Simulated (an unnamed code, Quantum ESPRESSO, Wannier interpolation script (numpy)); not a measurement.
# MnRh: anisotropy of the anomalous Hall effect

The moments of MnRh are set along different axes. Does the Hall vector follow them, and does its size change?

Calculated with the unnamed code; PBEsol, plane waves, spinors with spin–orbit coupling; Wannier interpolation.

**1. Starting point**

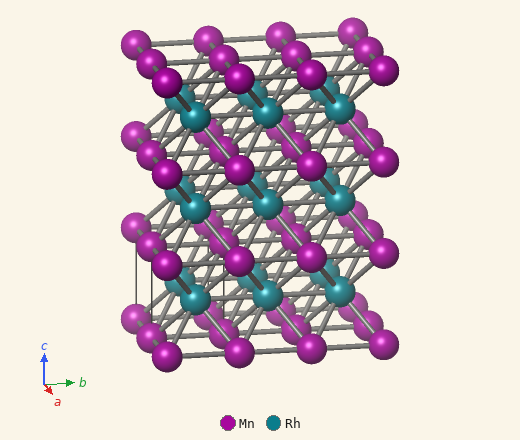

The starting structure, seen slightly off an axis (manganese purple, rhodium blue). 2×3×3 cells are drawn. Some periodic images of atoms are drawn too.

Structure file:

```cif
data_structure
_symmetry_space_group_name_H-M 'P 1'
_symmetry_Int_Tables_number 1
_cell_length_a 2.7789
_cell_length_b 2.7789
_cell_length_c 3.5600
_cell_angle_alpha 90.000
_cell_angle_beta 90.000
_cell_angle_gamma 90.000
_cell_volume 27.49
loop_
_atom_site_label
_atom_site_type_symbol
_atom_site_fract_x
_atom_site_fract_y
_atom_site_fract_z
_atom_site_occupancy
Mn1 Mn 0.00000 0.00000 0.00000 1
Rh2 Rh 0.50000 0.50000 0.50000 1
```

The cell is taken from the Crystallography Open Database. 

**2. The state with spin–orbit coupling, the unnamed code**

Without spin–orbit coupling the anomalous Hall conductivity of a collinear magnet vanishes, so the run uses two-component states. It also sets the energy scale for the windows of the Wannier step. With the coupling on, the direction of the moments lowers the symmetry and decides which components may be finite. A path through the zone is solved too, as a test for the model.

Starting order: parallel moments, majority spin along (0.00, 0.00, 1.00).

File input.yaml:

```yaml
crystal:
  lattice:
    - [2.7789296501, 0.0, 0.0]
    - [0.0, 2.7789296501, 0.0]
    - [0.0, 0.0, 3.56]
  atoms:
    - { symbol: Mn, position: [0.0, 0.0, 0.0], spin: 3.5, spin_axis: [0.0, 0.0, 1.0] }
    - { symbol: Rh, position: [0.5, 0.5, 0.5] }
kpoints:
  mp_grid: { grid: [8, 8, 6] }
  band_path:
    path:
      - [0.0, 0.0, 0.0]
      - [0.0, 0.5, 0.0]
      - [0.5, 0.5, 0.0]
      - [0.0, 0.0, 0.0]
      - [0.0, 0.0, 0.5]
      - [0.0, 0.5, 0.5]
    npoints: 15
scf:
  occupations: { method: fermi_dirac, width: 0.05 }
  n_extra_bands: 22
  max_iter: 120
hamiltonian:
  xc: pbesol
  pseudopotentials: { kind: nc_fr }
magnetization:
  noncollinear: true
  spin_orbit: true
basis:
  ecutwfc: 1040.0
output:
  write_bands: true
  eigenvalues: true
checkpoint:
  write: ck
```

The run is started by

```sh
dft run input.yaml --threads 2 --pin off --max-ram 6144MiB --backend cpu --events-out ev --progress --plain --runs-dir out
```

Numbers of over 12 decimals in the logs are rounded to 6 here.

The log of the run:

```text
Warning: basis.ecutwfc = 1040 eV is below the records' recommended 1306.14654 eV, and the density's cutoff is lower with it unless basis.ecutrho_ratio is high enough to keep the records' density cutoff: compare with a run at a higher cutoff
scf.n_extra_bands = 22 over 32 filled bands (N_el = 32.0): the run solves 54 bands
Engine: dft, aarch64-unknown-linux-gnu
Pseudopotentials: kind: nc_fr
[...]
k-point 0: bands = [... 28 lower, 18.0738, 18.5381, 19.2020, 19.3623, 19.3699, 19.5119, 20.6892, 21.4609, ... 18 higher]
  k-point 1: bands = [... 28 lower, 17.9254, 18.5852, 19.0010, 19.1076, 19.1543, 19.1629, 20.4356, 21.1087, ... 18 higher]
  k-point 2: bands = [... 28 lower, 17.6284, 18.1796, 18.3115, 18.6733, 18.7752, 18.8875, 19.0433, 19.1595, ... 18 higher]
  k-point 59: bands = [... 28 lower, 18.1953, 18.2582, 18.2752, 18.4548, 19.7830, 19.9688, 21.0067, 21.9764, ... 18 higher]
[key lines of the parts left out:]
SCF converged after 15 iterations
Magnetization: |M| = 3.5129 μB,  M = (-0.0000, +0.0000, +3.5129) μB
Free energy (F): -6149.169587 eV
Fermi energy:    18.973362 eV
```

The job ended after 60 s (2 threads of Arm Neoverse V2, shared host; peak memory 0.68 GiB).

This step gave:

* Fermi energy: 18.97 eV
* magnetization: 3.513 μB

The run ends ferromagnetic, in the typed pattern.

The cutoff lies under the one recommended for these potentials, to save time; total energies need not be converged at it.

**3. Overlaps and projections**

Hall sums need up to millions of k-points, far too many to solve directly. Wannier functions carry the Hamiltonian from a coarse mesh to any point. States in the frozen window are kept exactly on the mesh, and the wide outer window gives the s and p orbitals states to project on.

Trial orbitals: Mn 4s, Mn 4p, Mn 3d, Rh 5s, Rh 5p and Rh 4d (36 spinor functions). The windows are counted from the Fermi energy of the run before: outer to 43.4 eV above it, frozen to 3.0 eV.

input.yaml, the sections that differ from step 2:

```yaml
kpoints:
  mp_grid: { grid: [8, 8, 6] }
checkpoint:
  read: ck
  post_process_only: true
output:
  wannier:
    kmesh: [5, 5, 4]
    projections:
      - { species: Mn, l: s, shell: 4 }
      - { species: Mn, l: p, shell: 4 }
      - { species: Mn, l: d, shell: 3 }
      - { species: Rh, l: s, shell: 5 }
      - { species: Rh, l: p, shell: 5 }
      - { species: Rh, l: d, shell: 4 }
    seedname: w
    disentanglement:
      window: [10.74, 62.33]
      frozen_window: [10.74, 21.97]
      conv_tol: 1.0e-07
      mix: 0.5
    minimise: true
    conv_tol: 1.0e-05
    max_iter: 1500
    write_tb: true
    ahc: { kmesh: [15, 15, 12], sigma_tolerance_s_per_cm: 50.0 }
# crystal, scf, hamiltonian, magnetization, basis: as in step 2
```

The log of the run:

```text
[...]
Mn: the file doesn't list 4p, so it is added from the neutral free atom
Rh: the file doesn't list 5p, so it is added from the neutral free atom
[...]
Crystal: 2 atoms, lattice volume = 27.492 Å³
Basis set: ecut = 1040 eV, 2091 PW (Γ)
Bands: 54, of which v1, the nominal top of the filled ones, is band 32 counted from 1 (31 counted from 0)
Symmetry: 8 space group operations + 8 with time reversal
[...]
WARN: <dir> 1430 periodic images of 1430 elements of H(R) lie 4.88e-4 to 1.95e-3 Å beyond their element's nearest image, near the 9.77e-4 Å window within which an element is shared among its images; whether they share it moves the interpolated H(k) by 3.7e-2 eV (Frobenius norm, root mean square over the Brillouin zone); at the model's own mesh points H(k) does not change
[key lines of the parts left out:]
Magnetization: |M| = 3.5129 μB,  M = (+0.0000, -0.0000, +3.5129) μB
Free energy (F): -6149.169587 eV
Fermi energy:    18.973362 eV
```

It took 3.4 min on 2 threads; peak memory 1.3 GiB; 6.8 min of CPU time.

This step gave:

```
gauge-invariant spread                         : 25.07 Å²
total spread                                   : 31.41 Å²
line searches of the spread                    : 51
subspace iterations                            : 185
mean miss of frozen states between mesh points : 0.004364 eV
```

The run warns that some states missed the solver's threshold; the test on the path below shows whether that reached the model.

**4. Berry-phase sums**

Now the model is summed over the zone. Several meshes show the convergence; the finer ones use the symmetry of the state to skip equivalent points.

A script picks the subspace from the projections, lowers the spread by a short descent, and takes spin and orbital operators from the orthonormalised projections. Pairs of states closer than 0.02 eV are damped in the spin and orbital sums (the key broadening serves the optics alone). Meshes are rounded to multiples of the Wannier mesh, and the results are averaged over the point group, which imposes its zeros and equalities. The tops of the windows are set anew from the energies on the Wannier mesh. Vectors are given as (σ_yz, σ_zx, σ_xy). The axis is that of the majority spin, which the programs print as a positive magnetization (up less down electrons); the magnetic moment of electrons points against their spin, so papers that count along it give the other sign.

File berry.in:

```
seed = w
model = projections
fermi_energy = 18.97336
temperature = 300
threads = 2
electrons = 16
moments = 0.000 0.000 3.101  -0.000 0.000 0.170
meshes = 20 20 16  45 45 36  65 65 52
reduce_mesh = true
outer_window = 10.74 62.28
frozen_window = 10.74 21.97
subspace_iterations = 15
spread_steps = 150
start = atomic
broadening = 0.05
plane = -0.5 -0.0 -0.5  1 0 0  0 0 1
plane_points = 61
node_window = 0.2
node_mesh = 14
tight_binding_limit = true
bands_file = bands.tsv
path = 0 0 0  0 0.5 0  0.5 0.5 0  0 0 0  0 0 0.5  0 0.5 0.5
check_window = 1.5
```

The run is started by

```sh
python berry.py berry.in
```

The log of the run:

```text
Wannier interpolation of Berry-phase quantities

 bands 88, functions 36, k-points 100 (5 5 4), neighbours 6
 states in the outer window: 64 to 71; frozen: 20 to 24
 subspace: Omega_I = 25.0614 A^2 after 15 iterations; least singular value of the projections 5.30e-02; spread descent 59 steps; share on the trial orbitals 0.9883
 total spread 40.6316 A^2
   n      centre (A)                     spread (A^2)
   1   -0.0001   -0.0001   -0.0001     1.4100
   2    0.0002   -0.0002    0.0002     1.4331
   3    0.0000    0.0000    0.0001     1.7263
   4    0.0000    0.0000   -0.0005     1.7953
   5    0.0001    0.0000    0.0000     1.6164
   6   -0.0003    0.0000    0.0000     1.7404
[...]
sums are averaged over 16 operations of the point group (8 with time reversal)
 Fermi level of the model for 16 electrons at 300 K: 18.9786 eV (+5 meV from the typed one)

 bands on the path within 1.5 eV of the Fermi level: miss against the run's own, r.m.s. 13.8 meV, largest 101 meV (1190 levels)
 model ready after 15 s

 anomalous Hall conductivity at the Fermi level (S/cm)
   mesh            T = 0: yz          zx          xy    |  T: yz          zx          xy       seconds   points summed
   20   20   16          0.0         0.0     -1307.7  |         0.0         0.0     -1010.9       8.0      6400
   45   45   36          0.0         0.0     -3254.3  |         0.0         0.0     -1342.8       9.4      7500
   65   65   52          0.0         0.0      -782.0  |         0.0         0.0      -795.9      24.4     19600
 mesh 20 20 16: spin Hall z:xy x:yz y:zx     377.8    2221.8     -52.0; orbital    1988.4    2572.0    2352.7; Nernst   0.000   0.000  -1.397
 mesh 45 45 36: spin Hall z:xy x:yz y:zx     464.4    2177.8      63.5; orbital    2239.2    2596.5    2931.3; Nernst   0.000   0.000   0.436
 mesh 65 65 52: spin Hall z:xy x:yz y:zx     412.0    2220.2     119.4; orbital    2207.3    2449.3    2882.6; Nernst   0.000   0.000   4.404
 without the off-diagonal position elements, mesh 45 45 36, at T:         0.0         0.0     -1338.7
 largest part removed by the averaging on the shifted mesh 20 20 16 (noise of model and mesh): ahc 73, shc 202, ohc 662

 at the Fermi level, T = 300 K: states below 15.999, density of states 2.506 /eV a cell
 anomalous Nernst conductivity yz zx xy (A/(m K)):     0.000     0.000     4.404
 plasma energies xx yy zz (eV):    6.022    6.022    6.739
 spin moment of the model (muB):    0.000    0.000    3.460
 orbital moment about the atoms (muB):   0.0000   0.0000   0.0208
 spin Hall conductivity ((hbar/e) S/cm); rows current, columns field
   x         0.0        0.0        0.0
             0.0        0.0     2220.2
             0.0     -119.4        0.0
   y         0.0        0.0    -2220.2
             0.0        0.0        0.0
           119.4        0.0        0.0
   z         0.0      412.0        0.0
          -412.0        0.0        0.0
             0.0        0.0        0.0
 orbital (atom-centred) Hall conductivity ((hbar/e) S/cm); rows current, columns field
   x         0.0        0.0        0.0
             0.0        0.0     2449.3
             0.0    -2882.6        0.0
   y         0.0        0.0    -2449.3
             0.0        0.0        0.0
          2882.6        0.0        0.0
   z         0.0     2207.3        0.0
         -2207.3        0.0        0.0
             0.0        0.0        0.0
[...]
curvature map on 61 x 61 points: largest |Omega| x y z (A^2)     3718.5        0.0     1406.8

 touching points of neighbouring bands within 0.2 eV: 40 found (8 s; the search isn't exhaustive)
    k (fractional)              lower band  E-EF (eV)  Chern number
  -0.1328  -0.4937   0.5000       16       0.175 line or unresolved
  -0.4937  -0.1328  -0.5000       16       0.175 line or unresolved
   0.0000   0.0000  -0.4169       19      -0.188       +1
  -0.4119  -0.4254   0.0000       11      -0.112 line or unresolved
   0.0000   0.0000  -0.2053       17       0.084 line or unresolved
  -0.4377   0.4351   0.0000       12       0.199 line or unresolved
   0.4351  -0.4377   0.0000       12       0.199 line or unresolved
   0.5000   0.5000   0.0795       11       0.055       +1
   0.4239  -0.4239   0.1073       13      -0.071       +1
  -0.4239   0.4239   0.1073       13      -0.071       +1
   0.4358   0.0287  -0.5000       15      -0.008 line or unresolved
   0.0287   0.4358   0.5000       15      -0.008 line or unresolved
   0.4239  -0.4239  -0.1073       13      -0.071       -1
  -0.4239   0.4239  -0.1073       13      -0.071       -1
   0.3935   0.0000   0.2071       17      -0.027       +1
   0.0000   0.3935   0.2071       17      -0.027       +1
   0.0284  -0.0623   0.0000       15       0.122 line or unresolved
  -0.0623   0.0284   0.0000       15       0.122 line or unresolved
  -0.4239  -0.4239   0.1073       13      -0.071       +1
  -0.3692  -0.3692   0.3845       16       0.001 line or unresolved
  -0.3935   0.0000   0.2071       17      -0.027       +1
   0.0000  -0.3935   0.2071       17      -0.027       +1
  -0.0448   0.0000   0.3660       19      -0.091       +1
   0.0000  -0.0448   0.3660       19      -0.091       +1
   0.0101   0.0711   0.0000       15       0.113 line or unresolved
   0.0711   0.0101   0.0000       15       0.113 line or unresolved
  -0.2542  -0.0065   0.5000       17       0.032 line or unresolved
  -0.0065  -0.2542   0.5000       17       0.032 line or unresolved
   0.2572  -0.0061  -0.5000       17       0.041 line or unresolved
  -0.0061   0.2573   0.5000       17       0.041 line or unresolved
  -0.4239  -0.4239  -0.1073       13      -0.071       -1
  -0.3692   0.3692  -0.3845       16       0.001 line or unresolved
   0.3692  -0.3692  -0.3845       16       0.001 line or unresolved
   0.3935   0.0000  -0.2071       17      -0.027       -1
   0.0000   0.3935  -0.2071       17      -0.027       -1
  -0.4320   0.0000  -0.2978       17       0.134       +1
   0.0000  -0.4320  -0.2978       17       0.134       +1
   0.0000   0.0000  -0.1282       15       0.166       +1
  -0.3497  -0.1026   0.3103       16       0.028       +1
  -0.1026  -0.3497   0.3103       16       0.028       +1

 done after 77 s
```

Wall time 77 s (2 threads); peak memory 0.43 GiB; 2.1 min of CPU time.

The model follows the run's bands within 1.5 eV of the Fermi energy to 14 meV r.m.s. and 101 meV at worst, inside the 50 and 400 meV that were set as limits.

On the meshes from coarse to fine the Hall conductivity along the spin axis at 300 K reads -1011, -1343 and -796 S/cm. The last step changes it by about 69 %, so the sum is not converged.

On the meshes from coarse to fine the spin Hall component z:xy at 300 K reads 378, 464 and 412 (hbar/e) S/cm. The last step changes it by about 13 %, so the sum is not converged.

T = 300 K, mesh [65, 65, 52]. Anomalous Hall conductivity, xy against shift of the Fermi energy, zero at the neutral filling:

```csv
shift of the Fermi energy (eV),"anomalous Hall conductivity, xy (S/cm)"
-1.4,1077
-1.2,458
-1.0,11.2
-0.8,-390
-0.6,-964
-0.4,-1266
-0.2,-1284
0.0,-796
0.2,-1256
0.4,-854
0.6,-538
0.8,-668
1.0,-405
1.2,-190
1.4,-115
```

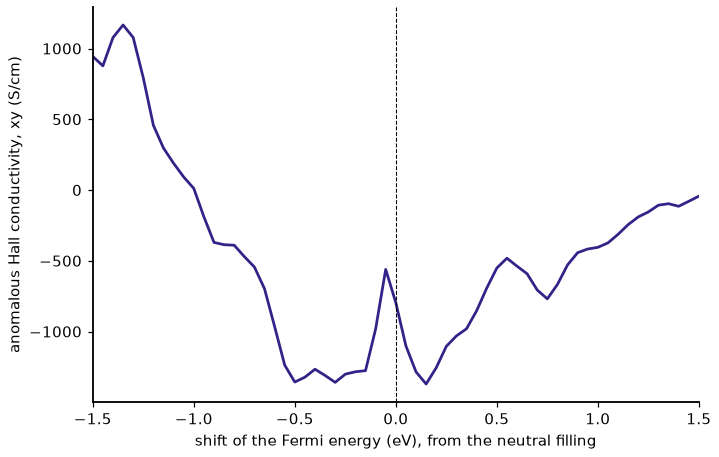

Anomalous Hall conductivity, xy, plotted against shift of the Fermi energy.

T = 300 K, mesh [65, 65, 52]. Spin Hall conductivity, z:xy against shift of the Fermi energy, zero at the neutral filling:

| shift of the Fermi energy (eV) | spin Hall conductivity, z:xy ((hbar/e) S/cm) |
| --- | --- |
| -1.4 | 8.20 |
| -1.2 | -28.2 |
| -1.0 | -104 |
| -0.8 | -277 |
| -0.6 | 238 |
| -0.4 | 568 |
| -0.2 | 465 |
| 0.0 | 412 |
| 0.2 | 539 |
| 0.4 | 369 |
| 0.6 | 235 |
| 0.8 | 213 |
| 1.0 | 126 |
| 1.2 | 122 |
| 1.4 | 243 |

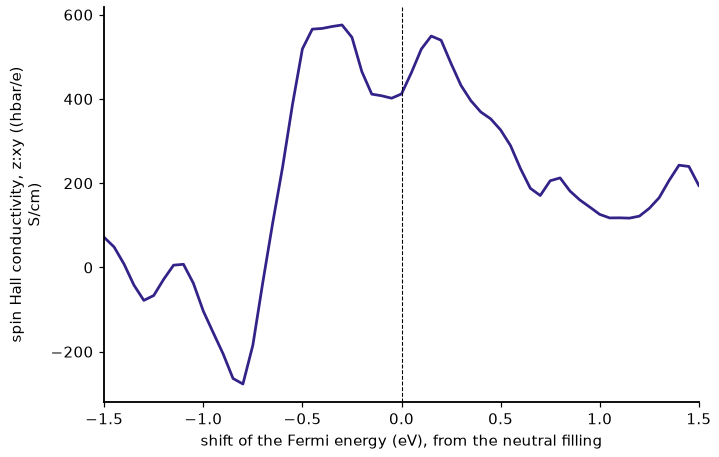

Spin Hall conductivity, z:xy, plotted against shift of the Fermi energy.

**5. Self-consistent run, the unnamed code**

The moments are set along another axis, and the chain is run anew.

Starting order: parallel moments, majority spin along (1.00, 0.00, 0.00).

input.yaml, the sections that differ from step 3:

```yaml
crystal:
  lattice:
    - [2.7789296501, 0.0, 0.0]
    - [0.0, 2.7789296501, 0.0]
    - [0.0, 0.0, 3.56]
  atoms:
    - { symbol: Mn, position: [0.0, 0.0, 0.0], spin: 3.5, spin_axis: [1.0, 0.0, 0.0] }
    - { symbol: Rh, position: [0.5, 0.5, 0.5] }
kpoints:
  mp_grid: { grid: [8, 8, 6] }
  band_path:
    path:
      - [0.0, 0.0, 0.0]
      - [0.0, 0.5, 0.0]
      - [0.5, 0.5, 0.0]
      - [0.0, 0.0, 0.0]
      - [0.0, 0.0, 0.5]
      - [0.0, 0.5, 0.5]
    npoints: 15
output:
  write_bands: true
  eigenvalues: true
checkpoint:
  write: ck
# scf, hamiltonian, magnetization, basis: as in step 3
```

The run is started by

```sh
dft run input.yaml --threads 2 --pin off --max-ram 6144MiB --backend cpu --events-out ev --progress --plain --runs-dir out
```

The log of the run:

```text
[...]
Crystal: 2 atoms, lattice volume = 27.492 Å³
Basis set: ecut = 1040 eV, 2091 PW (Γ)
Bands: 54, of which v1, the nominal top of the filled ones, is band 32 counted from 1 (31 counted from 0)
Symmetry: 4 space group operations + 4 with time reversal
[...]
k-points: 100 of 384 (time reversal used)
[...]
k-point 0: bands = [... 28 lower, 18.0672, 18.5553, 19.1699, 19.3767, 19.4405, 19.4552, 20.6887, 21.4391, ... 18 higher]
  k-point 1: bands = [... 28 lower, 17.9172, 18.6050, 19.0075, 19.0845, 19.1410, 19.1855, 20.4343, 21.1551, ... 18 higher]
  k-point 2: bands = [... 28 lower, 17.6121, 18.2513, 18.2521, 18.6975, 18.7425, 18.8975, 19.0530, 19.1533, ... 18 higher]
  k-point 99: bands = [... 28 lower, 18.2161, 18.2286, 18.2642, 18.4528, 19.7839, 19.9682, 21.0079, 21.9766, ... 18 higher]
[key lines of the parts left out:]
SCF converged after 15 iterations
Magnetization: |M| = 3.5101 μB,  M = (+3.5101, +0.0000, -0.0000) μB
Free energy (F): -6149.169765 eV
Fermi energy:    18.973815 eV
```

The job ended after 87 s (2 threads; peak memory 0.85 GiB; 2.9 min of CPU time).

Read from the output:

```
Fermi energy  : 18.97 eV
magnetization : 3.510 μB
```

The run ends ferromagnetic, in the typed pattern.

**6. The Wannier set**

The Wannier step is made anew for this run.

Trial orbitals: Mn 4s, Mn 4p, Mn 3d, Rh 5s, Rh 5p and Rh 4d (36 spinor functions). The windows are counted from the Fermi energy of the run before: outer to 43.4 eV above it, frozen to 3.0 eV.

input.yaml, the sections that differ from step 5:

```yaml
kpoints:
  mp_grid: { grid: [8, 8, 6] }
checkpoint:
  read: ck
  post_process_only: true
output:
  wannier:
    kmesh: [5, 5, 4]
    projections:
      - { species: Mn, l: s, shell: 4 }
      - { species: Mn, l: p, shell: 4 }
      - { species: Mn, l: d, shell: 3 }
      - { species: Rh, l: s, shell: 5 }
      - { species: Rh, l: p, shell: 5 }
      - { species: Rh, l: d, shell: 4 }
    seedname: w
    disentanglement:
      window: [10.74, 62.33]
      frozen_window: [10.74, 21.97]
      conv_tol: 1.0e-07
      mix: 0.5
    minimise: true
    conv_tol: 1.0e-05
    max_iter: 1500
    write_tb: true
    ahc: { kmesh: [15, 15, 12], sigma_tolerance_s_per_cm: 25.0 }
# crystal, scf, hamiltonian, magnetization, basis: as in step 5
```

The log of the run:

```text
[...]
Mn: the file doesn't list 4p, so it is added from the neutral free atom
Rh: the file doesn't list 5p, so it is added from the neutral free atom
[...]
Crystal: 2 atoms, lattice volume = 27.492 Å³
Basis set: ecut = 1040 eV, 2091 PW (Γ)
Bands: 54, of which v1, the nominal top of the filled ones, is band 32 counted from 1 (31 counted from 0)
Symmetry: 4 space group operations + 4 with time reversal
[...]
k-point 0: bands = [... 28 lower, 18.0672, 18.5553, 19.1699, 19.3767, 19.4405, 19.4552, 20.6887, 21.4391, ... 18 higher]
  k-point 1: bands = [... 28 lower, 17.9172, 18.6050, 19.0075, 19.0845, 19.1410, 19.1855, 20.4343, 21.1551, ... 18 higher]
  k-point 2: bands = [... 28 lower, 17.6121, 18.2513, 18.2521, 18.6975, 18.7425, 18.8975, 19.0530, 19.1533, ... 18 higher]
  k-point 99: bands = [... 28 lower, 18.2161, 18.2286, 18.2642, 18.4528, 19.7839, 19.9682, 21.0079, 21.9766, ... 18 higher]
[...]
[key lines of the parts left out:]
Magnetization: |M| = 3.5101 μB,  M = (+3.5101, +0.0000, -0.0000) μB
Free energy (F): -6149.169765 eV
Fermi energy:    18.973815 eV
```

It took 5.7 min on 2 threads; peak memory 1.3 GiB; 11 min of CPU time.

Numbers from this step:

| Item | Value |
| --- | --- |
| gauge-invariant spread | 25.07 Å² |
| total spread | 31.41 Å² |
| line searches of the spread | 55 |
| subspace iterations | 185 |
| mean miss of frozen states between mesh points | 0.004367 eV |

The run warns that some states missed the solver's threshold; the test on the path below shows whether that reached the model.

(Continued in part 2 of 2.)

[Logs and program files are shortened in this print: banners, set-up blocks, solver, clock and traceback lines can be left out without a mark of their own.]

[Logs are printed without paths, hosts, clocks, repeated set-up lines and the standing remarks that a program may print on its own settings, such as how far it seeks lower states.]

[Hosts, paths, dates, database ids (printed as entryN), source tags and the programs' standing remarks are cut or masked in the printed files.]

[Where a cell is said to come from a database of computed structures, the database is the Materials Project.]

[Lattice constants of own cells that a recipe calls measured were typed without a cited source.]

[This study's Quantum ESPRESSO runs used version 7.5.]
